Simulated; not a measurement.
# C2HCl2Si radical: one molecule under many settings

Aim: run C2HCl2Si radical under a spread of inputs, and see what each costs and gives.

The runs use an electronic-structure code, Gaussian basis; the settings change from run to run.

## 1. The relaxed structure

The geometry comes from an earlier relaxation with PBE0-D4 in a triple-zeta def2 set; it is a stationary point.

SMILES `[C]#C[SiH](Cl)Cl`, 6 atoms, charge 0, spin multiplicity 2.

Atoms are counted from 1 here; the program's logs count them from 0.

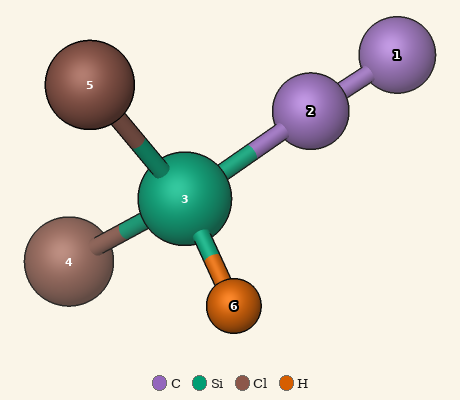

The structure; carbon purple, silicon teal, chlorine brown, hydrogen orange; atoms are numbered from 1 in the order of the file.

## 2. B2PLYP/cc-pVTZ

Options: a grid of angular degree 47.

in.yaml reads:

```yaml
crystal:
  periodic: [false, false, false]
  atoms:
    - {symbol: C, position_ang: [1.596490, -1.791572, 0.821011]}
    - {symbol: C, position_ang: [0.833056, -0.930678, 0.442543]}
    - {symbol: Si, position_ang: [-0.309991, 0.379721, -0.068620]}
    - {symbol: Cl, position_ang: [-1.995563, -0.472227, -0.821264]}
    - {symbol: Cl, position_ang: [0.587493, 1.517658, -1.494476]}
    - {symbol: H, position_ang: [-0.669484, 1.233098, 1.074606]}
basis:
  gaussian: {orbitals: cc-pVTZ, final_grid: {core_spheres: 20, valence_spheres: 16, degree: 47}}
magnetization: {spin_polarized: true, initial_magnetization: 1}
hamiltonian: {xc: {name: B2PLYP}}
```

On the command line:

```bash
$ dft run in.yaml --threads 4 --pin off --events-out ev --progress --plain --max-ram 10444MiB
```

Standard output:

```text
Functional definition: B2PLYP
  name "B2PLYP"
  cite "Grimme, J. Chem. Phys. 124, 034108 (2006) doi:10.1063/1.2148954"
  cite "Becke, Phys. Rev. A 38, 3098 (1988) doi:10.1103/PhysRevA.38.3098"
  cite "Lee, Yang & Parr, Phys. Rev. B 37, 785 (1988) doi:10.1103/PhysRevB.37.785"
  parameter a = 0.53
  parameter c = 0.27
  exchange = (1 - a)*b88_x + a*exact_x
  correlation = (1 - c)*lyp_c + c*(mp2_os + mp2_ss)
1045 factors; integrals over basis functions are off by at most 7.9e-4 eV
mean field evaluation 1: about -34986.5621 eV, gradient 3.0e1 eV
mean field evaluation 2: about -34986.8291 eV, gradient 3.0e1 eV
mean field evaluation 4: about -34993.6190 eV, gradient 7.9e0 eV
mean field evaluation 8: about -34994.3685 eV, gradient 8.2e-1 eV
mean field evaluation 16: about -34994.4080 eV, gradient 3.9e-2 eV
mean field evaluation 32: about -34994.4081 eV, gradient 2.8e-5 eV
mean field evaluation 64: about -34993.9329 eV, gradient 9.0e-1 eV
mean field -34994.40812860 eV, -1286.0207786643 hartree, gradient 7.1e-6 eV, S^2 0.821062; 6 other end points of the search recorded, 0 dependent functions left out
17 core orbitals not correlated: weight in the atoms' cores, before any rotation towards them, 1.000 or more for the frozen orbitals, at most 0.000 for the correlated occupied ones
reference -34994.40829044 eV, -1286.0207846119 hartree; 14, 13 occupied and 145, 146 virtual orbitals, 1045 factors
second order -25.02142223 eV of doubles, -0.00000000 eV of singles
Total energy: -35001.16407445 eV, -1286.2690550947 hartree
```

It took 16 s on 4 threads of Arm Neoverse V2, shared host; peak memory 0.61 GiB.

⟨S²⟩ 0.821.

## 3. wPBEh/pcseg-2

Options: charge -1, multiplicity 1.

in.yaml: that of step 2 with these lines changed.

```diff
@@ -10,4 +10,5 @@
 basis:
-  gaussian: {orbitals: cc-pVTZ, final_grid: {core_spheres: 20, valence_spheres: 16, degree: 47}}
-magnetization: {spin_polarized: true, initial_magnetization: 1}
-hamiltonian: {xc: {name: B2PLYP}}
+  gaussian: {orbitals: pcseg-2}
+total_charge: -1
+hamiltonian: {xc: {name: wPBEh}}
+output: {forces: true}
```

Launched as before.

Standard output:

```text
Functional definition: wPBEh
  name "wPBEh"
  cite "Heyd, Scuseria & Ernzerhof, J. Chem. Phys. 118, 8207 (2003) doi:10.1063/1.1564060"
  cite "Krukau, Vydrov, Izmaylov & Scuseria, J. Chem. Phys. 125, 224106 (2006) doi:10.1063/1.2404663"
  cite "Heyd & Scuseria, J. Chem. Phys. 120, 7274 (2004) doi:10.1063/1.1668634"
  cite "Ernzerhof & Perdew, J. Chem. Phys. 109, 3313 (1998) doi:10.1063/1.476928"
  cite "Perdew, Burke & Ernzerhof, Phys. Rev. Lett. 77, 3865 (1996) doi:10.1103/PhysRevLett.77.3865"
  parent pbe
  parameter a = 0.25
  parameter omega = 0.11/bohr
  exchange = wpbe_x - a*pbe_x_sr(omega) + a*exact_x_sr(omega)
  correlation = pbe_c
1213 factors; their error is unknown
74 factors; integrals over basis functions are off by at most 6.0e-7 eV
mean field evaluation 1: about -34996.7337 eV, gradient 5.1e1 eV
mean field evaluation 2: about -34876.8243 eV, gradient 1.6e2 eV
mean field evaluation 4: about -35003.2165 eV, gradient 2.1e1 eV
mean field evaluation 8: about -35004.2540 eV, gradient 8.7e-2 eV
mean field evaluation 16: about -35004.4261 eV, gradient 1.5e-4 eV
mean field -35004.42612761 eV, -1286.3889333375 hartree, gradient 1.7e-5 eV, S^2 0.000000; 0 other end points of the search recorded, 0 dependent functions left out
the calculation of the forces begins
reference -35004.42616708 eV, -1286.3889347878 hartree; 31, 31 occupied and 145, 145 virtual orbitals, 1213 factors
Total energy: -35004.42616708 eV, -1286.3889347878 hartree
Atom 0 at     1.596490    -1.791572     0.821011 Å, force     2.136496    -2.403898     1.077389 eV/Å
Atom 1 at     0.833056    -0.930678     0.442543 Å, force    -3.046027     3.471443    -1.409452 eV/Å
Atom 2 at    -0.309991     0.379721    -0.068620 Å, force     2.139829    -2.243978     1.573963 eV/Å
Atom 3 at    -1.995563    -0.472227    -0.821264 Å, force    -0.910202     0.035534    -0.424200 eV/Å
Atom 4 at     0.587493     1.517658    -1.494476 Å, force     0.018999     0.751998    -0.666637 eV/Å
Atom 5 at    -0.669484     1.233098     1.074606 Å, force    -0.339094     0.388900    -0.151064 eV/Å
Dipole moment:    -1.240102     1.344763    -0.779235 e Å
```

It took 2.2 s on 4 threads of Arm Neoverse V2, shared host; peak memory 0.46 GiB.

Largest force 4.829 eV/Å.

## 4. revPBE/def2-SVPD

Set apart from the defaults: charge +1, multiplicity 1.

in.yaml: that of step 3 with these lines changed.

```diff
@@ -10,5 +10,5 @@
 basis:
-  gaussian: {orbitals: pcseg-2}
-total_charge: -1
-hamiltonian: {xc: {name: wPBEh}}
+  gaussian: {orbitals: def2-SVPD}
+total_charge: 1
+hamiltonian: {xc: {name: revPBE}}
 output: {forces: true}
```

Same command.

Standard output:

```text
Functional definition: revPBE
  name "revPBE"
  cite "Zhang & Yang, Phys. Rev. Lett. 80, 890 (1998) doi:10.1103/PhysRevLett.80.890"
  cite "Perdew, Burke & Ernzerhof, Phys. Rev. Lett. 77, 3865 (1996) doi:10.1103/PhysRevLett.77.3865"
  parameter kappa = 1.245
  parameter beta = 0.06672455060314922
  exchange = pbe_x(kappa = kappa, mu = beta*pi^2/3)
  correlation = pbe_c(beta = beta)
1182 factors; their error is unknown
mean field evaluation 1: about -34958.8931 eV, gradient 6.6e1 eV
mean field evaluation 2: about -34679.5985 eV, gradient 2.4e2 eV
mean field evaluation 4: about -34970.0519 eV, gradient 5.1e1 eV
mean field evaluation 8: about -34974.2333 eV, gradient 3.7e1 eV
mean field evaluation 16: about -34981.0364 eV, gradient 4.2e-4 eV
mean field evaluation 32: about -34981.0364 eV, gradient 2.4e-7 eV
mean field evaluation 64: about -34978.8860 eV, gradient 2.2e1 eV
mean field evaluation 96: about -34980.5741 eV, gradient 7.8e0 eV
mean field -34981.03639989 eV, -1285.5293766980 hartree, gradient 8.0e-8 eV, S^2 0.000000; 10 other end points of the search recorded, 0 dependent functions left out
the calculation of the forces begins
reference -34981.03646673 eV, -1285.5293791543 hartree; 30, 30 occupied and 96, 96 virtual orbitals, 1182 factors
Total energy: -34981.03646673 eV, -1285.5293791543 hartree
Atom 0 at     1.596490    -1.791572     0.821011 Å, force     1.980843    -2.200873     1.032204 eV/Å
Atom 1 at     0.833056    -0.930678     0.442543 Å, force    -1.416227     1.504353    -0.841657 eV/Å
Atom 2 at    -0.309991     0.379721    -0.068620 Å, force    -0.168465     0.166165    -0.237508 eV/Å
Atom 3 at    -1.995563    -0.472227    -0.821264 Å, force    -0.696065    -0.441618    -0.109415 eV/Å
Atom 4 at     0.587493     1.517658    -1.494476 Å, force     0.509217     0.501281    -0.427376 eV/Å
Atom 5 at    -0.669484     1.233098     1.074606 Å, force    -0.209304     0.470692     0.583751 eV/Å
Dipole moment:     0.158994    -0.095040     0.348703 e Å
```

Run time: 6.5 s. Hardware: 4 threads of Arm Neoverse V2, shared host; peak memory 0.27 GiB.

Largest force 3.136 eV/Å.

## 5. r2SCANh/pcseg-2

This run has restricted open-shell orbitals, density fitting with cc-pVTZ-jkfit, D4 dispersion.

in.yaml: that of step 4 with these lines changed.

```diff
@@ -10,5 +10,5 @@
 basis:
-  gaussian: {orbitals: def2-SVPD}
-total_charge: 1
-hamiltonian: {xc: {name: revPBE}}
+  gaussian: {orbitals: pcseg-2, fitting: {mean_field: cc-pVTZ-jkfit}}
+magnetization: {spin_polarized: false, initial_magnetization: 1}
+hamiltonian: {xc: {name: r2SCANh}, dispersion: d4}
 output: {forces: true}
```

Same command.

Standard output:

```text
Functional definition: r2SCANh
  name "r2SCANh"
  cite "Bursch, Neugebauer, Ehlert & Grimme, J. Chem. Phys. 156, 134105 (2022) doi:10.1063/5.0086040"
  cite "Furness, Kaplan, Ning, Perdew & Sun, J. Phys. Chem. Lett. 11, 8208 (2020) doi:10.1021/acs.jpclett.0c02405"
  cite "Furness, Kaplan, Ning, Perdew & Sun, J. Phys. Chem. Lett. 11, 9248 (2020) doi:10.1021/acs.jpclett.0c03077"
  parent r2scan
  parameter a = 0.1
  parameter k0 = 0.174
  parameter k1 = 0.065
  parameter a1 = 4.9479
  exchange = (1 - a)*r2scan_x(k0 = k0, k1 = k1, a1 = a1) + a*exact_x
  correlation = r2scan_c
551 factors; integrals over basis functions are off by at most 9.4e-1 eV
mean field evaluation 1: about -34994.5468 eV, gradient 6.0e1 eV
mean field evaluation 2: about -34994.5496 eV, gradient 6.0e1 eV
mean field evaluation 4: about -35006.1776 eV, gradient 3.0e1 eV
mean field evaluation 8: about -35009.3419 eV, gradient 4.1e0 eV
mean field evaluation 16: about -35009.4063 eV, gradient 1.7e-1 eV
mean field evaluation 32: about -35009.4066 eV, gradient 3.6e-4 eV
mean field evaluation 64: about -34977.0382 eV, gradient 6.0e1 eV
mean field evaluation 96: about -35008.6639 eV, gradient 4.0e0 eV
mean field -35009.40663940 eV, -1286.5719637698 hartree, gradient 6.8e-6 eV, S^2 0.750000; 6 other end points of the search recorded, 0 dependent functions left out
the calculation of the forces begins
reference -35009.40665325 eV, -1286.5719642788 hartree; 31, 30 occupied and 145, 146 virtual orbitals, 551 factors
Total energy: -35009.45961670 eV, -1286.5739106498 hartree
Atom 0 at     1.596490    -1.791572     0.821011 Å, force    -0.175131     0.198428    -0.082660 eV/Å
Atom 1 at     0.833056    -0.930678     0.442543 Å, force     0.113267    -0.126321     0.060285 eV/Å
Atom 2 at    -0.309991     0.379721    -0.068620 Å, force     0.019492    -0.011645     0.038489 eV/Å
Atom 3 at    -1.995563    -0.472227    -0.821264 Å, force     0.037204     0.021566     0.021634 eV/Å
Atom 4 at     0.587493     1.517658    -1.494476 Å, force    -0.021136    -0.022682     0.036500 eV/Å
Atom 5 at    -0.669484     1.233098     1.074606 Å, force     0.026304    -0.059346    -0.074249 eV/Å
Dipole moment:     0.065928    -0.012664     0.215678 e Å
```

Wall time 15 s (4 threads of Arm Neoverse V2, shared host); peak memory 0.54 GiB.

Largest force 0.277 eV/Å, dipole 1.08 D.

## 6. r2SCAN/cc-pVDZ

This run has restricted open-shell orbitals, rVV10 dispersion.

in.yaml: that of step 5 with these lines changed.

```diff
@@ -10,5 +10,4 @@
 basis:
-  gaussian: {orbitals: pcseg-2, fitting: {mean_field: cc-pVTZ-jkfit}}
+  gaussian: {orbitals: cc-pVDZ}
 magnetization: {spin_polarized: false, initial_magnetization: 1}
-hamiltonian: {xc: {name: r2SCANh}, dispersion: d4}
-output: {forces: true}
+hamiltonian: {xc: {name: r2SCAN}, dispersion: rvv10}
```

Launched as before.

Standard output:

```text
Functional definition: r2SCAN+rVV10
  name "r2SCAN+rVV10"
  cite "Furness, Kaplan, Ning, Perdew & Sun, J. Phys. Chem. Lett. 11, 8208 (2020) doi:10.1021/acs.jpclett.0c02405"
  cite "Furness, Kaplan, Ning, Perdew & Sun, J. Phys. Chem. Lett. 11, 9248 (2020) doi:10.1021/acs.jpclett.0c03077"
  cite "Vydrov & Van Voorhis, J. Chem. Phys. 133, 244103 (2010) doi:10.1063/1.3521275"
  cite "Sabatini, Gorni & de Gironcoli, Phys. Rev. B 87, 041108(R) (2013) doi:10.1103/PhysRevB.87.041108"
  cite "Ning et al., Phys. Rev. B 106, 075422 (2022) doi:10.1103/PhysRevB.106.075422"
  parent "r2scan"
  parameter k0 = 0.174
  parameter k1 = 0.065
  parameter a1 = 4.9479
  exchange = r2scan_x(k0 = k0, k1 = k1, a1 = a1)
  correlation = r2scan_c + rvv10(11.95, 0.0093)
1184 factors; their error is unknown
mean field evaluation 1: about -34991.7982 eV, gradient 5.1e1 eV
mean field evaluation 2: about -34819.7772 eV, gradient 1.7e2 eV
mean field evaluation 4: about -35003.7362 eV, gradient 2.0e1 eV
mean field evaluation 8: about -35004.7668 eV, gradient 4.4e0 eV
mean field evaluation 16: about -34991.7970 eV, gradient 5.1e1 eV
mean field evaluation 32: about -35004.9288 eV, gradient 2.9e0 eV
mean field evaluation 64: about -34973.4025 eV, gradient 3.0e1 eV
mean field -35004.98157627 eV, -1286.4093456993 hartree, gradient 3.4e-5 eV, S^2 0.750000; 6 other end points of the search recorded, 0 dependent functions left out
reference -35004.98158493 eV, -1286.4093460174 hartree; 31, 30 occupied and 56, 57 virtual orbitals, 1184 factors
Total energy: -35004.98158493 eV, -1286.4093460174 hartree
```

It took 10 s on 4 threads of Arm Neoverse V2, shared host; peak memory 0.25 GiB.

(Continued in part 2 of 2.)
